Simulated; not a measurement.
## Energy of In2O3 along a strain of the cell

System: In2O3 (R-3c, 10 atoms in the cell).
Method: DFT PBE, scalar-relativistic, plane waves, PAW, no spin polarisation.

The 6 runs differ only in the geometry, by a strain of the cell at fixed fractional positions. Against run 3, the strain is εzz = η. The structure derives from an entry of the Crystallography Open Database.

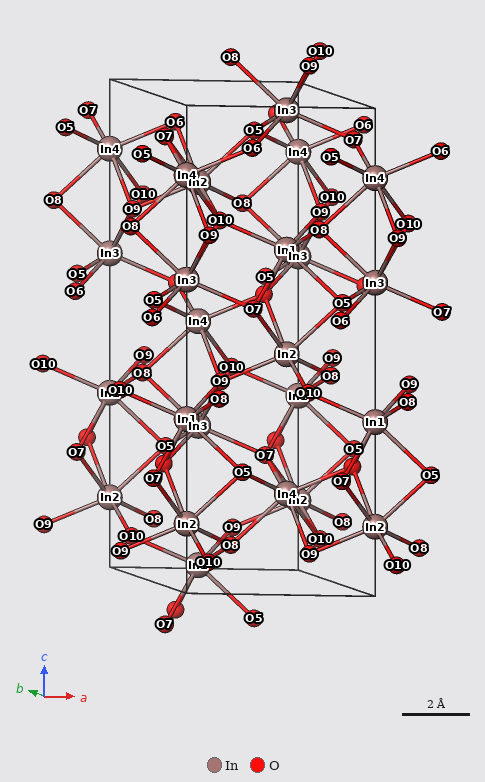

Figure 1. The structure of run 3 (ball-and-stick view of the cell 3 times as large as that of the calculation, set on its symmetry axes, seen at an oblique angle; bonded neighbours outside the cell are drawn too; atoms are numbered from 1 in the order of the input).

## Input of run 3
```yaml
crystal:
  lattice:
    - [2.834, 1.6362106629, 4.9184289519]
    - [-2.834, 1.6362106629, 4.9184289519]
    - [0.0, -3.2724213258, 4.9184289519]
  atoms:
    - { symbol: In, position: [0.357202137, 0.357202137, 0.357202137] }
    - { symbol: In, position: [0.142797863, 0.142797863, 0.142797863] }
    - { symbol: In, position: [0.642797863, 0.642797863, 0.642797863] }
    - { symbol: In, position: [0.857202137, 0.857202137, 0.857202137] }
    - { symbol: O, position: [0.5465056545, 0.9534943455, 0.25] }
    - { symbol: O, position: [0.25, 0.5465056545, 0.9534943455] }
    - { symbol: O, position: [0.9534943455, 0.25, 0.5465056545] }
    - { symbol: O, position: [0.4534943455, 0.0465056545, 0.75] }
    - { symbol: O, position: [0.75, 0.4534943455, 0.0465056545] }
    - { symbol: O, position: [0.0465056545, 0.75, 0.4534943455] }
basis:
  ecutwfc: 520.0
kpoints:
  mp_grid: { grid: [6, 6, 6] }
hamiltonian:
  xc: pbe
scf:
  occupations: { method: gaussian, width: 0.05 }
output:
  forces: true
  stress: true
  eigenvalues: true
```

Command:
```bash
dft run input.yaml --threads 2 --pin off --max-ram 4096MiB --backend cpu --events-out ev --progress --plain --runs-dir out
```

Run 4 differs from it as follows:
```diff
-    - [2.834, 1.6362106629, 4.9184289519]
-    - [-2.834, 1.6362106629, 4.9184289519]
-    - [0.0, -3.2724213258, 4.9184289519]
+    - [2.834, 1.6362106629, 5.0004]
+    - [-2.834, 1.6362106629, 5.0004]
+    - [0.0, -3.2724213257, 5.0004]
```

## Results, with one run withheld

| run | strain parameter η (%) | free energy per atom, from the lowest run given (meV) | pressure (GPa) | gap on the mesh (eV) |
| --- | --- | --- | --- | --- |
| 1 | −3.3336 | 4.06 | −0.57 | 0.88 |
| 2 | −1.6664 | 0.00 | −2.86 | 0.81 |
| 3 | 0.0000 | 1.35 | −4.93 | 0.73 |
| 4 | 1.6666 | ? | ? | ? |
| 5 | 3.3331 | 18.63 | −8.47 | 0.55 |
| 6 | 5.0003 | 33.81 | −9.99 | 0.44 |

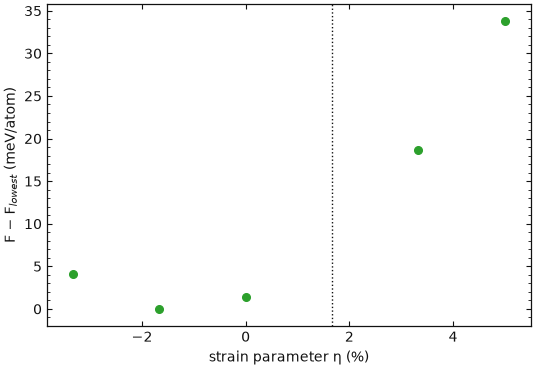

Figure 2. Free energy per atom of the runs given; the dotted line marks run 4.

Fit the runs given and predict run 4.

A cubic polynomial in the coordinate, fitted to the 5 runs given, misses them by at most 0.01 meV per atom. With x = η − 0.6667, it reads F = 3.3023 + 3.5241 x + 0.87205 x² − 0.014036 x³ (meV per atom). At run 4 it gives 7.68 meV per atom, and the run itself gives 7.70. The fit has its minimum at η = −1.2639 %. The gap on the mesh goes, without turning, from 0.88 eV in run 1 to 0.44 eV in run 6; run 4 has 0.64 eV. These are gaps of this functional on this mesh, which can miss the band edges; they aren't the measured gap.

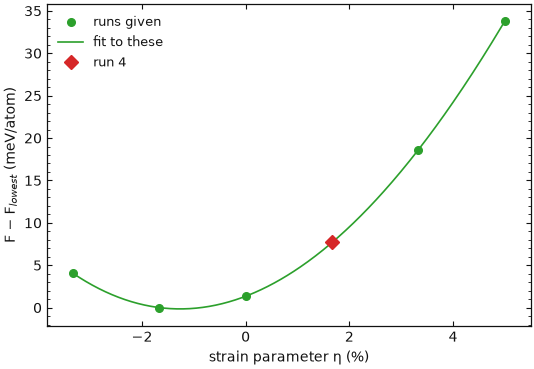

Figure 3. The fit and the withheld run.

## Output, shortened to warnings, some set-up lines, iterations and results (run 4)
```
Basis set: ecut = 520 eV, 3775 PW (Γ), exchange–correlation on 90×90×90 points (8 copies of the dense FFT grid, shifted against one another)
Symmetry: 12 space group operations
k-points: 32 of 216
Initial density: superposition of atomic densities (neutral atoms: chi_scale 0, normalization atom), corrected by the library's trained network
[...]
SCF iter   1: F=—  HF=-25796.352377 eV  |F-HF|=—  |Δ(HF+E_count)|=         —  Δρ=1.40e-3  dr2=1.22e-3  ethr=1.77e-3  ⟨swp⟩=6.1  Hψ=6533  notcnv=0  defer=11
SCF iter   2: F=—  HF=-25796.353756 eV  |F-HF|=—  |Δ(HF+E_count)|=   1.38e-3  Δρ=6.91e-4  dr2=1.53e-4  ethr=1.38e-6  ⟨swp⟩=2.0  Hψ=3434  notcnv=0  defer=67
SCF iter   3: F=—  HF=-25796.354056 eV  |F-HF|=—  |Δ(HF+E_count)|=   3.00e-4  Δρ=2.63e-4  dr2=4.92e-5  ethr=1.74e-7  ⟨swp⟩=2.9  Hψ=2897  notcnv=0  defer=14
SCF iter   4: F=—  HF=-25796.354121 eV  |F-HF|=—  |Δ(HF+E_count)|=   6.46e-5  Δρ=4.40e-5  dr2=2.72e-6  ethr=5.60e-8  ⟨swp⟩=2.0  Hψ=2148  notcnv=0  defer=14
SCF iter   5: F=—  HF=-25796.354122 eV  |F-HF|=—  |Δ(HF+E_count)|=   1.41e-6  Δρ=1.20e-5  dr2=1.89e-7  ethr=3.09e-9  ⟨swp⟩=3.0  Hψ=3370  notcnv=0  defer=14
SCF iter   6: F=-25796.354122 eV  HF=-25796.354122 eV  |F-HF|=2.50e-8  |Δ(HF+E_count)|=   1.12e-7  Δρ=3.19e-6  dr2=1.85e-8  ethr=1.14e-10  ⟨swp⟩=8.6  Hψ=6671  notcnv=0
SCF 1 converged in 6 iterations: F = -25796.354122 eV  dr2 = 1.85e-8
SCF converged after 6 iterations
Free energy (F): -25796.354122 eV
Harris-Foulkes:  -25796.354122 eV  (|F-HF|=2.50e-8)
Internal energy: -25796.354122 eV  (E = F + TS)
E sigma→0 (E₀):  -25796.354122 eV
Fermi energy:    7.906419 eV
--- Per-component energies (eV) ---
  E_band       = -79.171786
  E_kinetic    = 2016.780955
  E_local      = -6188.428907  (includes V_loc(G=0)·N_el)
  E_nonlocal   = 1771.567981
  E_hartree    = 2365.406951
  E_xc         = -1293.325731
  E_vxc        = -949.735250  (∫ρ·V_xc dr)
  E_paw        = -17589.283650  (= ΣΔE_a)
  E_vpaw       = -1460.176209  (= ΣTr[D̂ρ^β])
  E_aug_tail   = 0.004603  (compensation charges beyond the density's cutoff)
  E_ewald      = -6879.076325
  E_smearing   = -0.000000  (= −TS)
  E_closure    = -0.000000  (closes the sum)
  Σ components = -25796.354122   (vs F -25796.354122, Δ=0.00e0)
--- Forces (eV/Å), atoms counted from 1 ---
  atom   1  In     0.00000000    -0.00000000    -0.07710525
  atom   2  In    -0.00000000     0.00000000     0.07710525
  atom   3  In     0.00000000     0.00000000     0.07710525
  atom   4  In     0.00000000    -0.00000000    -0.07710525
  atom   5  O      0.00773331     0.00000000    -0.00000000
  atom   6  O     -0.00386665     0.00669724    -0.00000000
  atom   7  O     -0.00386665    -0.00669724     0.00000000
  atom   8  O     -0.00773331    -0.00000000     0.00000000
  atom   9  O      0.00386665    -0.00669724     0.00000000
  atom  10  O      0.00386665     0.00669724    -0.00000000
  max |Σ_I F_I| component: 1.56e-17 eV/Å
--- Stress (GPa, compression-positive) ---
       -7.132036       0.000000      -0.000000
        0.000000      -7.132036       0.000000
        0.000000       0.000000      -6.113450
  P = ⅓ Tr σ = -6.7925 GPa (-67.925 kbar)
```

Timing: 6 timed runs behind this (PBE single point; inputs of 10 atoms) needed 7.9 to 9.5 s of wall time each (median 8.8 s), on 2 threads of Intel Xeon Platinum 8375C (Ice Lake). The hosts were shared with other jobs. The program was a development build.
